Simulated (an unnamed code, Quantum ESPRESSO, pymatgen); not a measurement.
**ZnF2: is the PBE cell converged?**

The experiment: a structure determination of ZnF2 (doi:10.1107/S0108768100017353, 2001; from the Crystallography Open Database) gives coordinates of symmetry P4_2/mnm and, in the standard setting, a = 4.7038 Å, c = 3.1336 Å, at 293 K. Of 2 other database entries left by a screen for date, conditions and known doubts (one for each paper, copies merged, outliers from papers on other subjects dropped), 2 agree within 0.3 % on the edges; their volumes differ by 0.0 to +0.1 %. The calculations give a static lattice, without the thermal and zero-point expansion that the measured cell holds, so a cell somewhat smaller than measured can be the better one. Before PBE is judged against this, how far do numerical settings and the program move its result?

Main program and level: unnamed code; plane-wave DFT, scalar-relativistic, without spin-orbit coupling; levels PBE, program as each step says.

## 1. Starting point

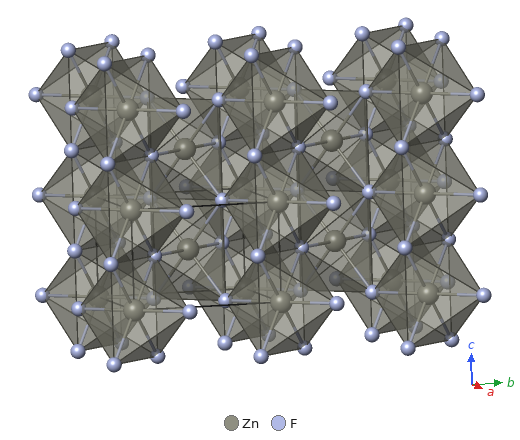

The starting structure, seen slightly off an axis (zinc grey, fluorine light blue). 1×2×2 cells are drawn. Some periodic images of atoms are drawn too.

Structure file:

```cif
data_structure
_symmetry_space_group_name_H-M 'P 1'
_symmetry_Int_Tables_number 1
_cell_length_a 4.7038
_cell_length_b 4.7038
_cell_length_c 3.1336
_cell_angle_alpha 90.000
_cell_angle_beta 90.000
_cell_angle_gamma 90.000
_cell_volume 69.33
loop_
_atom_site_label
_atom_site_type_symbol
_atom_site_fract_x
_atom_site_fract_y
_atom_site_fract_z
_atom_site_occupancy
Zn1 Zn 0.00000 0.00000 0.00000 1
Zn2 Zn 0.50000 0.50000 0.50000 1
F3 F 0.30350 0.30350 0.00000 1
F4 F 0.19650 0.80350 0.50000 1
F5 F 0.69650 0.69650 0.00000 1
F6 F 0.80350 0.19650 0.50000 1
```

## 2. PBE, the base run

PBE is the base level; it sets the cell against which the other runs are read. The cutoff is 420 eV.

input.yaml

```yaml
crystal:
  lattice:
    - [4.7038, 0.0, 0.0]
    - [0.0, 4.7038, 0.0]
    - [0.0, 0.0, 3.1336]
  atoms:
    - { symbol: Zn, position: [0.0, 0.0, 0.0] }
    - { symbol: Zn, position: [0.5, 0.5, 0.5] }
    - { symbol: F, position: [0.3035, 0.3035, 0.0] }
    - { symbol: F, position: [0.1965, 0.8035, 0.5] }
    - { symbol: F, position: [0.6965, 0.6965, 0.0] }
    - { symbol: F, position: [0.8035, 0.1965, 0.5] }
kpoints:
  mp_grid: { grid: [6, 6, 9] }
scf:
  occupations: { method: fermi_dirac, width: 0.05 }
hamiltonian:
  xc: pbe
  pseudopotentials: { kind: paw, paw: { folder: soft_1 } }
relax:
  f_tol: 0.01
  max_steps: 60
  cell: { stress_tol: 0.02 }
output:
  forces: true
  stress: true
  write_density: true
  write_potential: true
  elf: true
  volumetric_format: npy
```

Command:

```console
dft run input.yaml --threads 4 --pin off --max-ram 10240MiB --backend cpu --events-out ev --progress --plain --runs-dir out
```

Numbers of over 12 decimals in the logs are rounded to 6 here.

The log of the run:

```text
Engine: dft, aarch64-unknown-linux-gnu
Pseudopotentials: kind: paw
Pseudopotential: Zn, paw, valence charge 12, recommended cutoff 420 eV (normal), soft_1/Zn.paw
Pseudopotential: F, paw, valence charge 7, recommended cutoff 420 eV (normal), soft_1/F.paw
Functional definition: PBE
  parameter kappa = 0.804
  parameter beta = 0.066725
  exchange = pbe_x(kappa = kappa, mu = beta*pi^2/3)
  correlation = pbe_c(beta = beta)
Crystal: 6 atoms, lattice volume = 69.333 Å³
Basis set: ecut = 420 eV, 1379 PW (Γ), exchange–correlation on 64×64×48 points (8 copies of the dense FFT grid, shifted against one another)
Bands: 32, of which v1, the nominal top of the filled ones, is band 26 counted from 1 (25 counted from 0)
Symmetry: 16 space group operations
Space group: P42/mnm (ITA 136), of the structure as read, at distance tolerance 4.1e-5 Å
k-points: 50 of 324
Non-local potential: Zn, projectors of the file, l = 0: 2, l = 1: 2, l = 2: 3, l = 3: 1
Non-local potential: F, projectors of the file, l = 0: 2, l = 1: 2, l = 2: 1
PAW form: soft (Blöchl's): semilocal exchange-correlation on the pseudo side does not see the compensation charge
PAW one-centre angular grid: Zn, 590 points (default); XC on 64 Gauss nodes
PAW one-centre angular grid: F, 110 points (default); XC on 64 Gauss nodes
Initial density: superposition of atomic densities (chi_scale 0.1, normalization cell, long waves kept (reshape's long-wave potential 0.02 eV rms))
Initial wavefunctions: pseudopotential atomic-orbital guess
Functional: x = pbe(κ = 0.804, μ = 0.219515), c = pbe(β = 0.066725)
SCF iter   1: F=—  HF=-9880.580759 eV  |F-HF|=—  |Δ(HF+E_count)|=         —  Δρ=2.00e-1  dr2=1.70e1  ethr=3.10e-3  ⟨swp⟩=6.0  Hψ=6977  notcnv=0
preconditioner: auto → Resta (q_TF=auto, 2.601 Å⁻¹)  ε∞=4.3  [insulator: Δε(μ)=2.747 eV  Ē_g=17.804 eV  σ=0.050 eV  W_gap=1.00  n_scr=18 (ndim 8)  ℏωp=32.2 eV  f_vac=0.067  D(μ)=0.00/eV (n_scr^D=0)  ε∞_Penn≈4.3]
SCF iter   2: F=—  HF=-9874.798163 eV  |F-HF|=—  |Δ(HF+E_count)|=    5.78e0  Δρ=4.19e-2  dr2=9.37e-1  ethr=3.10e-3  ⟨swp⟩=3.0  Hψ=4486  notcnv=0  defer=90
SCF iter   3: F=—  HF=-9874.209438 eV  |F-HF|=—  |Δ(HF+E_count)|=   5.89e-1  Δρ=2.49e-2  dr2=4.23e-1  ethr=1.80e-3  ⟨swp⟩=2.0  Hψ=3303  notcnv=0  defer=91
SCF iter   4: F=—  HF=-9874.113161 eV  |F-HF|=—  |Δ(HF+E_count)|=   9.63e-2  Δρ=1.17e-2  dr2=3.21e-2  ethr=8.13e-4  ⟨swp⟩=3.0  Hψ=3052  notcnv=0  defer=91
SCF iter   5: F=—  HF=-9874.154198 eV  |F-HF|=—  |Δ(HF+E_count)|=   4.10e-2  Δρ=7.37e-3  dr2=2.35e-2  ethr=6.17e-5  ⟨swp⟩=2.0  Hψ=3309  notcnv=0  defer=91
SCF iter   6: F=—  HF=-9874.146159 eV  |F-HF|=—  |Δ(HF+E_count)|=   8.04e-3  Δρ=2.23e-3  dr2=2.02e-3  ethr=4.53e-5  ⟨swp⟩=2.0  Hψ=2832  notcnv=0  defer=91
SCF iter   7: F=—  HF=-9874.145986 eV  |F-HF|=—  |Δ(HF+E_count)|=   1.73e-4  Δρ=5.48e-4  dr2=1.18e-4  ethr=3.88e-6  ⟨swp⟩=2.0  Hψ=2607  notcnv=0  defer=91
SCF iter   8: F=—  HF=-9874.146028 eV  |F-HF|=—  |Δ(HF+E_count)|=   4.25e-5  Δρ=9.47e-5  dr2=4.09e-6  ethr=2.27e-7  ⟨swp⟩=2.0  Hψ=2604  notcnv=0  defer=91
SCF iter   9: F=—  HF=-9874.145995 eV  |F-HF|=—  |Δ(HF+E_count)|=   3.33e-5  Δρ=2.14e-5  dr2=1.81e-7  ethr=7.86e-9  ⟨swp⟩=2.0  Hψ=2494  notcnv=0  defer=91
SCF iter  10: F=-9874.145995 eV  HF=-9874.145995 eV  |F-HF|=2.16e-9  |Δ(HF+E_count)|=   6.23e-8  Δρ=1.55e-6  dr2=1.17e-9  ethr=1.92e-10  ⟨swp⟩=8.4  Hψ=10333  notcnv=0
SCF 1 converged in 10 iterations: F = -9874.145995 eV  dr2 = 1.17e-9
  greatest PAW one-centre occupation: 0.995 electrons in one spin orbital (limit 2), on the Zn atom at site 0 (counted from 0), in its partial waves of l = 2
relax step   1: F+E_penalty+E_count = -9874.14599488 eV  Δ(F+E_penalty+E_count) = +0.000e0 eV  max|allowed force component| = 3.007e-2 eV/Å  Δτ_max = 0.0000 Å  P = +6.097 GPa  Ω = 69.333 Å³  (10 SCF iters, dr2 threshold 1.00e-7 eV, accepted)
[... from here on, the SCF cycles and remarks between the steps are left out ...]
relax step   2: F+E_penalty+E_count = -9874.18842190 eV  Δ(F+E_penalty+E_count) = -4.243e-2 eV  max|allowed force component| = 4.533e-4 eV/Å  Δτ_max = 0.0006 Å  P = +2.889 GPa  Ω = 71.081 Å³  energy of the carried Pulay correction = -5.992e-3 eV  (7 SCF iters, dr2 threshold 6.00e-7 eV, accepted)
relax step   3: F+E_penalty+E_count = -9874.19861185 eV  Δ(F+E_penalty+E_count) = -1.019e-2 eV  max|allowed force component| = 1.532e-2 eV/Å  Δτ_max = 0.0018 Å  P = +0.184 GPa  Ω = 72.746 Å³  energy of the carried Pulay correction = -1.156e-2 eV  (6 SCF iters, dr2 threshold 6.00e-7 eV, accepted)
relax step   4: F+E_penalty+E_count = -9874.19835941 eV  Δ(F+E_penalty+E_count) = +2.524e-4 eV  max|allowed force component| = 8.013e-4 eV/Å  Δτ_max = 0.0039 Å  P = +0.000 GPa  Ω = 72.903 Å³  energy of the carried Pulay correction = -1.208e-2 eV  (5 SCF iters, dr2 threshold 1.30e-7 eV, accepted)
relax step   5: F+E_penalty+E_count = -9874.19836027 eV  Δ(F+E_penalty+E_count) = -8.579e-7 eV  max|allowed force component| = 2.578e-4 eV/Å  Δτ_max = 0.0001 Å  P = +0.000 GPa  Ω = 72.914 Å³  energy of the carried Pulay correction = -1.212e-2 eV  (4 SCF iters, dr2 threshold 2.37e-8 eV, accepted)
relax step   6: F+E_penalty+E_count = -9874.19834539 eV  Δ(F+E_penalty+E_count) = +1.488e-5 eV  max|allowed force component| = 9.656e-6 eV/Å  Δτ_max = 0.0000 Å  P = -0.000 GPa  Ω = 72.920 Å³  energy of the carried Pulay correction = -1.214e-2 eV  (5 SCF iters, dr2 threshold 3.03e-9 eV, accepted)
relax step   7: F+E_penalty+E_count = -9874.21400111 eV  Δ(F+E_penalty+E_count) = -1.566e-2 eV  max|allowed force component| = 2.036e-4 eV/Å  Δτ_max = 0.0000 Å  P = +0.347 GPa  Ω = 72.920 Å³  stress off target by 3.71e-1 GPa  SCF on the basis re-selected at this cell (its energy is not comparable with the rows above)  (8 SCF iters)
relax step   8: F+E_penalty+E_count = -9874.21353213 eV  Δ(F+E_penalty+E_count) = +4.690e-4 eV  max|allowed force component| = 9.949e-4 eV/Å  Δτ_max = 0.0011 Å  P = +0.057 GPa  Ω = 73.150 Å³  energy of the carried Pulay correction = -7.755e-4 eV  (5 SCF iters, dr2 threshold 3.44e-7 eV, accepted)
relax step   9: F+E_penalty+E_count = -9874.21340198 eV  Δ(F+E_penalty+E_count) = +1.301e-4 eV  max|allowed force component| = 1.172e-4 eV/Å  Δτ_max = 0.0001 Å  P = -0.001 GPa  Ω = 73.191 Å³  energy of the carried Pulay correction = -9.129e-4 eV  (5 SCF iters, dr2 threshold 8.07e-9 eV, accepted)
relax step  10: F+E_penalty+E_count = -9874.21438195 eV  Δ(F+E_penalty+E_count) = -9.800e-4 eV  max|allowed force component| = 1.287e-4 eV/Å  Δτ_max = 0.0000 Å  P = +0.007 GPa  Ω = 73.191 Å³  stress off target by 1.12e-2 GPa  SCF on the basis re-selected at this cell (its energy is not comparable with the rows above)  (7 SCF iters)
basis re-selected at this cell: Δ(F+E_penalty+E_count) = -9.800e-4 eV, ΔP = +0.008 GPa vs the last step (what re-selecting the basis moved, of the pressure what is left beyond the Pulay correction that the steps carried, after the strain that the cell walked since its last selection, with what the two solves' SCF thresholds leave and, on support functions, any second-order correction that the steps lacked; it is no m [...]
SCF converged after 7 iterations
Free energy (F): -9874.214382 eV
Harris-Foulkes:  -9874.214382 eV  (|F-HF|=3.64e-12)
Internal energy: -9874.214382 eV  (E = F + TS)
E sigma→0 (E₀):  -9874.214382 eV
Fermi energy:    4.735901 eV
--- Per-component energies (eV) ---
  E_band       = -132.565797
  E_kinetic    = 1078.238626
  E_local      = -6341.982630  (includes V_loc(G=0)·N_el)
  E_nonlocal   = 2008.805405
  E_hartree    = 2381.060026
  E_xc         = -460.308700
  E_vxc        = -491.077350  (∫ρ·V_xc dr)
  E_paw        = -4626.237518  (= ΣΔE_a)
  E_vpaw       = -1148.672022  (= ΣTr[D̂ρ^β])
  E_aug_tail   = 0.002158  (compensation charges beyond the density's cutoff)
  E_ewald      = -3913.791749
  E_smearing   = -0.000000  (= −TS)
  E_closure    = 0.000000  (closes the sum)
  Σ components = -9874.214382   (vs F -9874.214382, Δ=0.00e0)
--- Forces (eV/Å), atoms counted from 1 ---
  atom   1  Zn     0.00000000     0.00000000     0.00000000
  atom   2  Zn     0.00000000     0.00000000     0.00000000
  atom   3  F      0.00012866     0.00012866     0.00000000
  atom   4  F     -0.00012866     0.00012866     0.00000000
  atom   5  F     -0.00012866    -0.00012866     0.00000000
  atom   6  F      0.00012866    -0.00012866     0.00000000
  max |Σ_I F_I| component: 8.67e-19 eV/Å
--- Stress (GPa, compression-positive) ---
        0.011213       0.000000       0.000000
        0.000000       0.011213       0.000000
        0.000000       0.000000      -0.002166
  P = ⅓ Tr σ = 0.0068 GPa (0.068 kbar)
--- Band table (eV; the first three rows and the last of 50) ---
  k-point 0: bands = [... 22 lower, 2.0232, 2.6522, 2.6522, 2.8766, 6.4008, 11.9616, 12.6036, 12.6036, ... 2 higher]
  k-point 1: bands = [... 22 lower, 1.9710, 2.5062, 2.5062, 2.7879, 6.8241, 12.0259, 12.9267, 12.9267, ... 2 higher]
  k-point 2: bands = [... 22 lower, 1.8292, 2.2140, 2.2140, 2.5278, 7.8520, 12.1242, 13.7659, 13.7659, ... 2 higher]
  k-point 49: bands = [... 22 lower, 1.9056, 1.9056, 2.1276, 2.1276, 10.7941, 10.7941, 14.2578, 14.2578, ... 2 higher]
--- Relaxed structure (8 steps of the walk, 8 accepted, 2 SCFs on fresh bases) ---
  F+E_penalty+E_count = -9874.21438195 eV   max|allowed force component| = 1.287e-4 eV/Å   (the final SCF, on the basis selected at the relaxed cell)
  cell:  # Å, volume = 73.1909 Å³
    - [4.801253, 0, 0.0]
    - [0, 4.801253, 0.0]
    - [0.0, 0.0, 3.175030]
  atoms:
    - { symbol: Zn, position: [0, 0, 0.0] }
    - { symbol: Zn, position: [0.5, 0.5, 0.500000] }
    - { symbol: F, position: [0.304404, 0.304404, 0.0] }
    - { symbol: F, position: [0.195596, 0.804404, 0.500000] }
    - { symbol: F, position: [0.695596, 0.695596, 0.0] }
    - { symbol: F, position: [0.804404, 0.195596, 0.500000] }
```

Elapsed: 17 s, on 4 threads of Arm Neoverse V2, shared host; peak memory 0.42 GiB.

Relaxation path:

```
step  energy less that of the first step (eV)  largest force component (eV/Å)  pressure (GPa)  volume (Å³)
   1                                   0.0000                          0.0301            6.10        69.33
   2                                  -0.0424                          0.0005            2.89        71.08
   3                                  -0.0526                          0.0153            0.18        72.75
   4                                  -0.0524                          0.0008            0.00        72.90
   5                                  -0.0524                          0.0003            0.00        72.91
   6                                  -0.0523                          0.0000            0.00        72.92
  7*                                  -0.0680                          0.0002            0.35        72.92
   8                                  -0.0675                          0.0010            0.06        73.15
   9                                  -0.0674                          0.0001            0.00        73.19
 10*                                  -0.0684                          0.0001            0.01        73.19
```

Relaxation steps marked * repeat the geometry before them on a plane-wave basis chosen anew for their cell, so energy and pressure can jump there.

The run keeps the 16 symmetry operations that it works with, so distortions that break them were not tested.

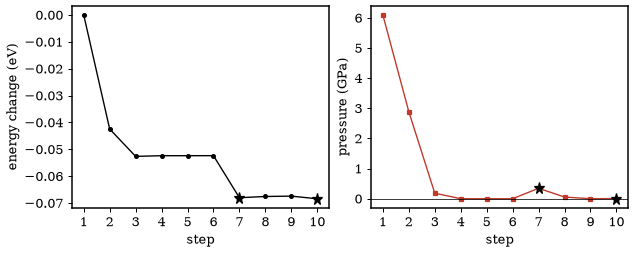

Energy and pressure along the relaxation. Stars mark steps on a basis chosen anew.

```
conventional cell, symmetrised  before  after  change
                         a (Å)   4.704  4.801  +2.1 %
                         b (Å)   4.704  4.801  +2.1 %
                         c (Å)   3.134  3.175  +1.3 %
              volume (Å³/atom)   11.56  12.20  +5.6 %
```

The relaxed structure:

```
Zn F
1.0
     4.80125    0.00000    0.00000
     0.00000    4.80125    0.00000
     0.00000    0.00000    3.17503
Zn F
2 4
Direct
  0.00000 0.00000 0.00000
  0.50000 0.50000 0.50000
  0.30440 0.30440 0.00000
  0.19560 0.80440 0.50000
  0.69560 0.69560 0.00000
  0.80440 0.19560 0.50000
```

Conventional cell: a = 4.8012 Å (+2.07 %), c = 3.1750 Å (+1.32 %); volume 12.198 Å³ an atom.

PBE: volume error +5.6 %.

## 3. PBE, cutoff 300 eV

This run takes the base input with another plane-wave cutoff. Stress converges more slowly with the basis than energy does, so cells feel a low cutoff first.

input.yaml: that of step 2 with these lines changed.

```diff
@@ -26,5 +26,3 @@
   stress: true
-  write_density: true
-  write_potential: true
-  elf: true
-  volumetric_format: npy
+basis:
+  ecutwfc: 300
```

The log of the run:

```text
Warning: basis.ecutwfc = 300 eV is below the records' recommended 420 eV, and the density's cutoff is lower with it unless basis.ecutrho_ratio is high enough to keep the records' density cutoff: compare with a run at a higher cutoff
[...]
Crystal: 6 atoms, lattice volume = 69.333 Å³
[...]
cell:  # Å, volume = 72.9734 Å³
    - [4.796035, 0, 0.0]
    - [0, 4.796035, 0.0]
    - [0.0, 0.0, 3.172489]
  atoms:
    - { symbol: Zn, position: [0, 0, 0.0] }
    - { symbol: Zn, position: [0.5, 0.5, 0.500000] }
    - { symbol: F, position: [0.305300, 0.305300, 0.0] }
    - { symbol: F, position: [0.194700, 0.805300, 0.500000] }
    - { symbol: F, position: [0.694700, 0.694700, 0.0] }
    - { symbol: F, position: [0.805300, 0.194700, 0.500000] }
[key lines of the parts left out:]
SCF converged after 6 iterations
Free energy (F): -9872.319939 eV
Fermi energy:    4.745868 eV
P = ⅓ Tr σ = 0.0056 GPa (0.056 kbar)
```

Run time: 36 s. Hardware: 4 threads; peak memory 0.37 GiB.

Conventional cell: a = 4.7960 Å (+1.96 %), c = 3.1725 Å (+1.24 %); volume 12.162 Å³ an atom.

PBE, cutoff 300 eV: volume error +5.3 %, against +5.6 % for PBE; the edges move by 0.11 % at most.

## 4. PBE, cutoff 600 eV

This run takes the base input with another plane-wave cutoff. Stress converges more slowly with the basis than energy does, so cells feel a low cutoff first.

input.yaml: that of step 3 with these lines changed.

```diff
@@ -27,2 +27,2 @@
 basis:
-  ecutwfc: 300
+  ecutwfc: 600
```

The log of the run:

```text
[...]
Crystal: 6 atoms, lattice volume = 69.333 Å³
Basis set: ecut = 600 eV, 2313 PW (Γ), exchange–correlation on 80×80×54 points (8 copies of the dense FFT grid, shifted against one another)
Bands: 32, of which v1, the nominal top of the filled ones, is band 26 counted from 1 (25 counted from 0)
Symmetry: 16 space group operations
[...]
k-points: 50 of 324
[...]
cell:  # Å, volume = 73.1526 Å³
    - [4.800812, 0, 0.0]
    - [0, 4.800812, 0.0]
    - [0.0, 0.0, 3.173950]
  atoms:
    - { symbol: Zn, position: [0, 0, 0.0] }
    - { symbol: Zn, position: [0.5, 0.5, 0.500000] }
    - { symbol: F, position: [0.304407, 0.304407, 0.0] }
    - { symbol: F, position: [0.195593, 0.804407, 0.500000] }
    - { symbol: F, position: [0.695593, 0.695593, 0.0] }
    - { symbol: F, position: [0.804407, 0.195593, 0.500000] }
[key lines of the parts left out:]
SCF converged after 6 iterations
Free energy (F): -9874.244525 eV
Fermi energy:    4.741683 eV
P = ⅓ Tr σ = 0.0033 GPa (0.033 kbar)
```

Elapsed: 15 s, on 4 threads; peak memory 0.51 GiB.

Conventional cell: a = 4.8008 Å (+2.06 %), c = 3.1740 Å (+1.29 %); volume 12.192 Å³ an atom.

PBE, cutoff 600 eV: volume error +5.5 %, against +5.6 % for PBE; the edges move by 0.03 % at most.

## 5. PBE, k-mesh 8×8×12

This run takes the base input with another k-mesh, to see whether the cell has converged in Brillouin-zone sampling.

input.yaml: that of step 4 with these lines changed.

```diff
@@ -13,3 +13,3 @@
 kpoints:
-  mp_grid: { grid: [6, 6, 9] }
+  mp_grid: { grid: [8, 8, 12] }
 scf:
@@ -26,3 +26 @@
   stress: true
-basis:
-  ecutwfc: 600
```

The log of the run:

```text
[...]
Crystal: 6 atoms, lattice volume = 69.333 Å³
Basis set: ecut = 420 eV, 1379 PW (Γ), exchange–correlation on 64×64×48 points (8 copies of the dense FFT grid, shifted against one another)
Bands: 32, of which v1, the nominal top of the filled ones, is band 26 counted from 1 (25 counted from 0)
Symmetry: 16 space group operations
[...]
k-points: 105 of 768
[...]
cell:  # Å, volume = 73.1901 Å³
    - [4.801251, 0, 0.0]
    - [0, 4.801251, 0.0]
    - [0.0, 0.0, 3.174996]
  atoms:
    - { symbol: Zn, position: [0, 0, 0.0] }
    - { symbol: Zn, position: [0.500000, 0.500000, 0.500000] }
    - { symbol: F, position: [0.304403, 0.304403, 0.0] }
    - { symbol: F, position: [0.195597, 0.804403, 0.500000] }
    - { symbol: F, position: [0.695597, 0.695597, 0.0] }
    - { symbol: F, position: [0.804403, 0.195597, 0.500000] }
[key lines of the parts left out:]
SCF converged after 7 iterations
Free energy (F): -9874.214459 eV
Fermi energy:    4.755991 eV
P = ⅓ Tr σ = 0.0074 GPa (0.074 kbar)
```

The job ended after 27 s (4 threads; peak memory 0.5 GiB).

Conventional cell: a = 4.8012 Å (+2.07 %), c = 3.1750 Å (+1.32 %); volume 12.198 Å³ an atom.

PBE, k-mesh 8×8×12: volume error +5.6 %, against +5.6 % for PBE; the edges move by 0.00 % at most.

(Continued in part 2 of 2.)

[Logs are printed without paths, hosts, clocks, repeated set-up lines and the standing remarks that a program may print on its own settings, such as how far it seeks lower states.]

[Hosts, paths, dates, database ids (printed as entryN), source tags and the programs' standing remarks are cut or masked in the printed files.]

[Quantum ESPRESSO's closing line is left out.]

[This study's Quantum ESPRESSO runs used version 7.5.]
